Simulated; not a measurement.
**YbSi2: density, localisation and related maps**

Input

```
crystal:
  lattice:
    - [3.771, 0.0, 0.0]
    - [-1.8855, 3.2657817977, 0.0]
    - [0.0, 0.0, 4.098]
  atoms:
    - { symbol: Yb, position: [0.0, 0.0, 0.0] }
    - { symbol: Si, position: [0.6666666667, 0.3333333333, 0.5] }
    - { symbol: Si, position: [0.3333333333, 0.6666666667, 0.5] }
hamiltonian:
  xc: pbe
  pseudopotentials: { kind: paw }
kpoints:
  mp_grid: { grid: [8, 8, 7] }
scf:
  occupations: { method: fermi_dirac, width: 0.05 }
output:
  forces: true
  stress: true
  eigenvalues: true
  write_density: true
  write_potential: true
  elf: true
  volumetric_format: npy
```

Run with:

```sh
dft run input.yaml --threads 2 --pin off --max-ram 5632MiB --backend cpu --events-out ev --progress --plain --runs-dir out
```

Below, planes, directions and counts refer to the conventional cell (a = 3.77 Å, b = 3.77 Å, c = 4.10 Å, α = 90.00°, β = 90.00°, γ = 120.00°).

Space group P6/mmm; computed pressure about 15 GPa in this cell; no Hubbard U on the f states and no spin–orbit coupling.

These are results of Kohn-Sham DFT of a periodic cell, PBE, built-in PAW, not measurements.

In a PAW calculation such maps are meaningful between the atoms, not at the nuclei.

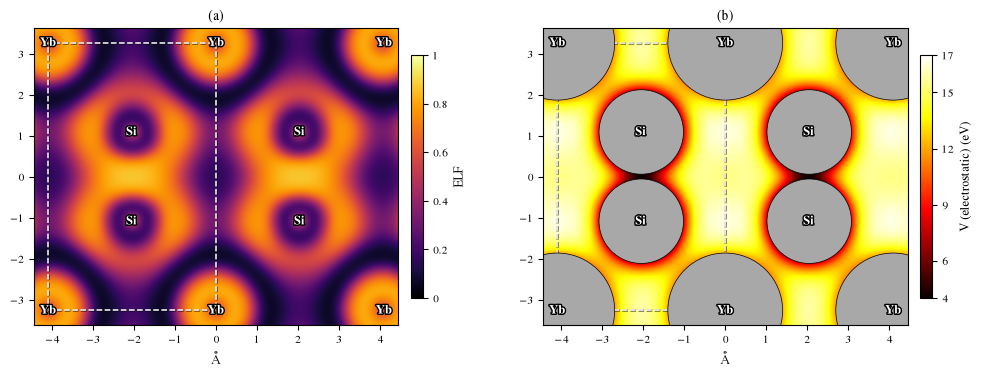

Figure 1. (a) ELF; (b) electrostatic potential energy of an electron on the (110) plane of the conventional cell. Grey discs cover the atomic cores in the potential map.

> Interpret the plot.

- Atoms in the plane: Yb and Si.
- Si–Si (2.18 Å): the ELF peaks at about 0.85 between the atoms.
- Yb–Si (2.99 Å): the ELF peaks at about 0.65 in the valence shell of Si, 1.0 Å from its nucleus, and drops to about 0.10 between the two atoms.
- The features right at Yb lie inside the PAW spheres, where the map follows smoothed inner orbitals and isn't to be read closely.
- Outside the cores the potential energy rises away from the atoms and is highest about 2.0 Å from the nearest atoms; its zero is arbitrary.

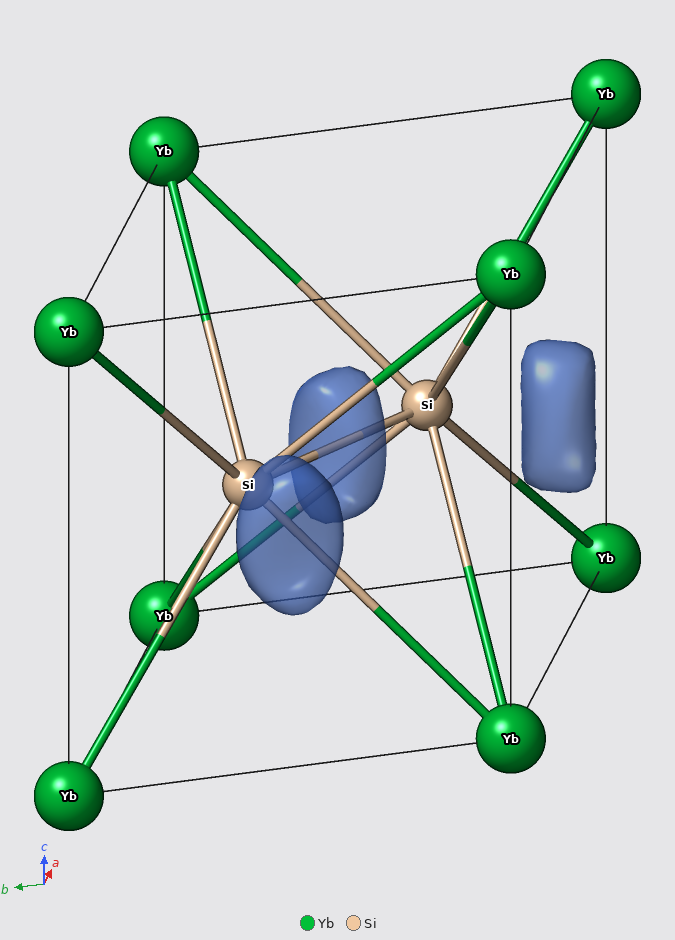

Figure 2. Isosurface of the ELF at 0.8 (blue), seen at an oblique angle. Core shells and regions of very low density are left out. Sticks mark near contacts.

> What do the ELF domains correspond to?

The surface consists of three regions between bonded Si–Si atoms, counted in one cell of 3 atoms. Regions shared between cells count once.

> Does the calculation give a band gap?

It is metallic or semimetallic at this level of theory: no gap opens.

The PBE single point behind this (3 atoms in its input) took 2.1 s (wall time) on 2 threads of Intel Xeon Platinum 8259CL (Skylake/Cascade Lake), with a peak memory of 0.36 GiB. The host was shared, so the time is rough. The program was a development build.
